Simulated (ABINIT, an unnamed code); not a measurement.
# Quasiparticle gap of BaTe (Fm-3m) in ABINIT, part 3 of 3

Wanted: ground state, empty states, screening and self-energy for BaTe (Fm-3m).

ABINIT 10.8.3.22 (patched build); PBE and many-body steps on it, plane waves. Known limits of the many-body steps: not at the basis limit; exchange with frozen shells missing; no spin-orbit coupling; coarse k mesh.

So far. Step 4 (Empty states on the mesh, 2×2×2 mesh, 165 bands): On this mesh the gap is 1.541 eV. Step 5 (Screening, 2×2×2 mesh, 151 bands, screening to 176.9 eV): Local fields lower ε∞ by 17 %. On a Γ-centred mesh this coarse the value itself is usually too large, while a short band sum pulls it down.

The database entry behind the starting cell differs from later determinations by our own check (about 0.2 % short), so it need not match the best structure at ambient conditions.

## (6) Self-energy, 2×2×2 mesh, 151 bands, screening to 176.9 eV

The self-energy is evaluated for the states that the input lists, and the levels follow from it, in one-shot runs by the linearised quasiparticle equation.

This step: G0W0 on PBE, plane waves, norm-conserving pseudopotentials.

run.abi reads:

```
acell 3*1.0 Angstrom
rprim 
  -0.000000000000 3.493000000000 3.493000000000
  3.493000000000 -0.000000000000 3.493000000000
  3.493000000000 3.493000000000 -0.000000000000
ntypat 2
znucl 56 52
natom 2
typat 1 2
xred 
  0.000000000000 0.000000000000 0.000000000000
  0.500000000000 0.500000000000 0.500000000000
pp_dirpath "pseudos"
pseudos "Ba.upf, Te.upf"
ecut 34
ngkpt 2 2 2
nshiftk 1
shiftk 0 0 0
kptopt 1
chksymbreak 0
istwfk *1
occopt 1
irdwfk 1
optdriver 4
nband 151
gwcalctyp 0
ecutsigx 34
symsigma 1
nkptgw 2
kptgw 
  0.0000000000 0.0000000000 0.0000000000
  0.5000000000 0.5000000000 0.0000000000
bdgw 
  11 17
  12 15
ecuteps 6.5
irdscr 1
ppmodel 1
indata_prefix "in"
outdata_prefix "out"
tmpdata_prefix "tmp"
```

Run with:

```bash
> abinit run.abi > log
```

Numbers of over 12 decimals in the logs are rounded to 6 here.

The log of the run:

```text
.Version 10.8.3.22 of ABINIT. v10.8.2 released Aug 2026.

 Symmetries : space group Fm -3 m (#225); Bravais cF (face-center cubic)
[... echo of the input left out ...]
== DATASET  1 ==================================================================
-   mpi_nproc: 1, omp_nthreads: -1 (-1 if OMP is not activated)

--- !DatasetInfo
iteration_state: {dtset: 1, }
dimensions: {natom: 2, nkpt: 3, mband: 151, nsppol: 1, nspinor: 1, nspden: 1, mpw: 5577, }
cutoff_energies: {ecut:  34.0, pawecutdg:  -1.0, }
electrons: {nelect:   2.60000000E+01, charge:   0.00000000E+00, occopt:   1.00000000E+00, tsmear:   1.00000000E-02, }

 SIGMA: Calculation of the GW corrections

 Based on a program developped by R.W. Godby, V. Olevano, G. Onida, and L. Reining.
 Incorporated in ABINIT by V. Olevano, G.-M. Rignanese, and M. Torrent.
.Using double precision arithmetic ; gwpc =  8

[... cell and pseudopotentials left out ...]
--------------------------------------------------------------------------------

 ==== K-mesh for the wavefunctions ====
 Number of points in the irreducible wedge :     3
[... list of points left out ...]
 Together with 48 symmetry operations and time-reversal symmetry
 yields     8 points in the full Brillouin Zone.

 ==== Q-mesh for screening function ====
 Number of points in the irreducible wedge :     3
[... list of points left out ...]
 Together with 48 symmetry operations and time-reversal symmetry
 yields     8 points in the full Brillouin Zone.

 vcoul_init : cutoff-mode = AUXILIARY_FUNCTION
 q-points for optical limit:   1
     1)      0.000010    0.000020    0.000030
 setmesh: FFT mesh size selected  =    50x   50x   50
          total number of points  =       125000

 Number of electrons calculated from density =   26.0000; Expected =   26.0000
 average of density, n =  0.045201
 r_s =    1.7415
 omega_plasma =   20.5084 [eV]

 === KS Band Gaps ===
  >>>> For spin  1
   Minimum direct gap =   1.9141 [eV], located at k-point      :   0.5000  0.5000  0.0000
   Fundamental gap    =   1.5408 [eV], Top of valence bands at :   0.0000  0.0000  0.0000
                                       Bottom of conduction at :   0.5000  0.5000  0.0000
 SIGMA fundamental parameters:
 PLASMON POLE MODEL  1
 number of plane-waves for SigmaX                 5577
 number of plane-waves for SigmaC and W            459
 number of plane-waves for wavefunctions          5577
 number of bands                                   151
 number of independent spin polarizations            1
 number of spinorial components                      1
 number of k-points in IBZ                           3
 number of q-points in IBZ                           3
 number of symmetry operations                      48
 number of k-points in BZ                            8
 number of q-points in BZ                            8
 number of frequencies for dSigma/dE                 9
 frequency step for dSigma/dE [eV]                0.25
 number of omega for Sigma on real axis              0
 max omega for Sigma on real axis  [eV]           0.00
 zcut for avoiding poles [eV]                     0.10

 EPSILON^-1 parameters (SCR file):
 dimension of the eps^-1 matrix on file            459
 dimension of the eps^-1 matrix used               459
 number of plane-waves for wavefunctions          5577
 number of bands                                   151
 number of q-points in IBZ                           3
 number of frequencies                               2
 number of real frequencies                          1
 number of imag frequencies                          1

 matrix elements of self-energy operator (all in [eV])

 Perturbative Calculation

--- !SelfEnergy_ee
iteration_state: {dtset: 1, }
kpoint     : [   0.000,    0.000,    0.000, ]
spin       : 1
KS_gap     :    2.952
QP_gap     :    4.088
Delta_QP_KS:    1.137
data: !SigmaeeData |
     Band     E0 <VxcDFT>   SigX SigC(E0)      Z dSigC/dE  Sig(E)    E-E0       E
       11   3.636 -11.650 -14.560   1.752   0.796  -0.256 -12.572  -0.923   2.713
       12   3.636 -11.650 -14.560   1.752   0.796  -0.256 -12.572  -0.923   2.713
       13   3.636 -11.650 -14.560   1.752   0.796  -0.256 -12.572  -0.923   2.713
       14   6.588  -8.112  -4.136  -3.715   0.819  -0.221  -7.898   0.214   6.802
       15   6.594  -8.447  -4.047  -3.796   0.812  -0.232  -7.957   0.490   7.084
       16   6.594  -8.447  -4.047  -3.796   0.812  -0.232  -7.957   0.490   7.084
       17   6.594  -8.447  -4.047  -3.796   0.812  -0.232  -7.957   0.490   7.084

--- !SelfEnergy_ee
iteration_state: {dtset: 1, }
kpoint     : [   0.500,    0.500,    0.000, ]
spin       : 1
KS_gap     :    1.914
QP_gap     :    3.138
Delta_QP_KS:    1.223
data: !SigmaeeData |
     Band     E0 <VxcDFT>   SigX SigC(E0)      Z dSigC/dE  Sig(E)    E-E0       E
       12   3.263 -11.355 -14.238   1.734   0.796  -0.256 -12.270  -0.915   2.347
       13   3.263 -11.355 -14.238   1.734   0.796  -0.256 -12.270  -0.915   2.347
       14   5.177  -7.544  -3.643  -3.523   0.816  -0.225  -7.236   0.308   5.485
       15   8.114 -10.441  -5.557  -3.920   0.808  -0.237  -9.661   0.780   8.893

== END DATASET(S) ==============================================================
================================================================================

 -outvars: echo values of variables after computation  --------
           etotal      0.0000000000E+00
            nband         151
             nkpt           3
          spgroup         225
 [... the other variables as echoed above ...]

 Calculation completed.
```

This step gave:

```
G0W0 gap on the points computed              : 2.772 eV
starting gap on the mesh                     : 1.541 eV
k of the valence top                         : 0, 0, 0
k of the conduction bottom                   : 0.5, 0.5, 0
Z at the valence top                         : 0.796
Z at the conduction bottom                   : 0.816
least direct G0W0 gap on the computed points : 3.138 eV
```

The gap on the mesh goes from 1.54 eV to 2.77 eV, a correction of +1.23 eV.

Limits: finite bands, cutoff and mesh; exchange with frozen shells missing; no spin-orbit coupling; coarse k mesh. v1 is the top filled band, c1 the lowest empty one. The levels before and after the correction (eV, zero at the valence-band top of each column):

|  | conduction bottom | valence top |
| --- | --- | --- |
| Kohn-Sham | 1.54 | 0.00 |
| G0W0 | 2.77 | 0.00 |

|  | level | energy (eV) |
| --- | --- | --- |
| Kohn-Sham | Γ v3-v1 | 0.000 |
| Kohn-Sham | Γ c1 | 2.952 |
| Kohn-Sham | Γ c2-c4 | 2.958 |
| Kohn-Sham | (0.5 0.5 0) v2-v1 | -0.373 |
| Kohn-Sham | (0.5 0.5 0) c1 | 1.541 |
| Kohn-Sham | (0.5 0.5 0) c2 | 4.478 |
| G0W0 | Γ v3-v1 | 0.000 |
| G0W0 | Γ c1 | 4.089 |
| G0W0 | Γ c2-c4 | 4.371 |
| G0W0 | (0.5 0.5 0) v2-v1 | -0.366 |
| G0W0 | (0.5 0.5 0) c1 | 2.772 |
| G0W0 | (0.5 0.5 0) c2 | 6.180 |

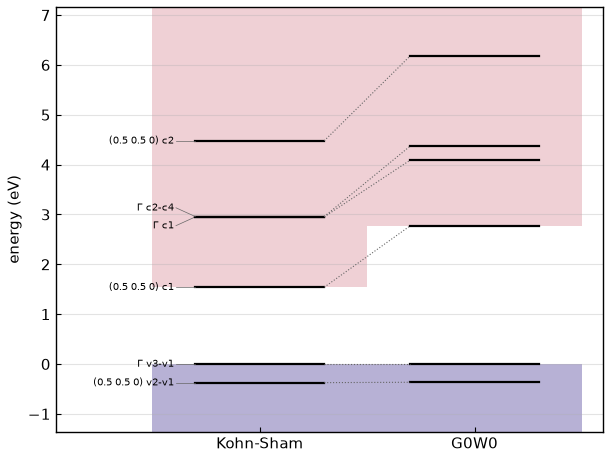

Levels before and after the correction. Shaded: valence and conduction bands.

## (8) What came out

| Property | Result |
| --- | --- |
| PBE gap | 1.54 eV, indirect |
| G0W0 gap on the mesh | 2.77 eV |
| GW settings | 2×2×2 mesh, 151 bands, screening to 176.9 eV, Godby-Needs plasmon pole |
| known limits | not at the basis limit; exchange with frozen shells missing; no spin-orbit coupling; coarse k mesh |

G0W0 moves the gap on the mesh from 1.54 eV to 2.77 eV (+1.23 eV), with Z of 0.80 and 0.82 at the edges. Local fields lower the RPA ε∞ on this mesh from 13.86 to 11.46; a Γ-centred mesh this coarse tends to raise both, most where the direct gap is narrow, while a short band sum lowers them. Only 2 of the mesh's irreducible points were corrected, so a valley elsewhere could overtake. Bands and cutoff are finite, so the gap is not at the basis limit. The miss can reach some tenths of an eV and take either sign; the mesh is an error of its own. In the G0W0 run levels were corrected at 2 k points alone, so a gap called «on the mesh» is the least over those, and an edge elsewhere would be missed. The 2×2×2 mesh is coarse for this cell, which bears on the long-range parts of exchange and screening. The norm-conserving file of at least one element keeps a d shell over frozen s and p shells of the same row. Exchange with those shells is missing from the self-energy, an error of 0.3 to 0.9 eV in cases checked, whose sign depends on which edge lies on those atoms. The many-body steps are scalar-relativistic: spin-orbit coupling is not in them.

[Paths, hosts, dates, memory and timing lines, banners, echoed tables and standing remarks are left out of the program output.]

[Logs are printed without paths, hosts, clocks, repeated set-up lines and the standing remarks that a program may print on its own settings, such as how far it seeks lower states.]

[Runs of the session that timed out or met a known fault of the program may be left out.]

[Hosts, paths, dates, database ids (printed as entryN), source tags and the programs' standing remarks are cut or masked in the printed files.]

[G0W0 gaps are taken among the corrected bands and points alone; a level outside them can change the order at an edge.]

[Where the unnamed code stands beside ABINIT at settings called matched, ABINIT's density can come from a denser mesh and the files from another edition; pairs whose starting gaps differed by over 0.03 eV were left out, so agreement reads better than it is.]
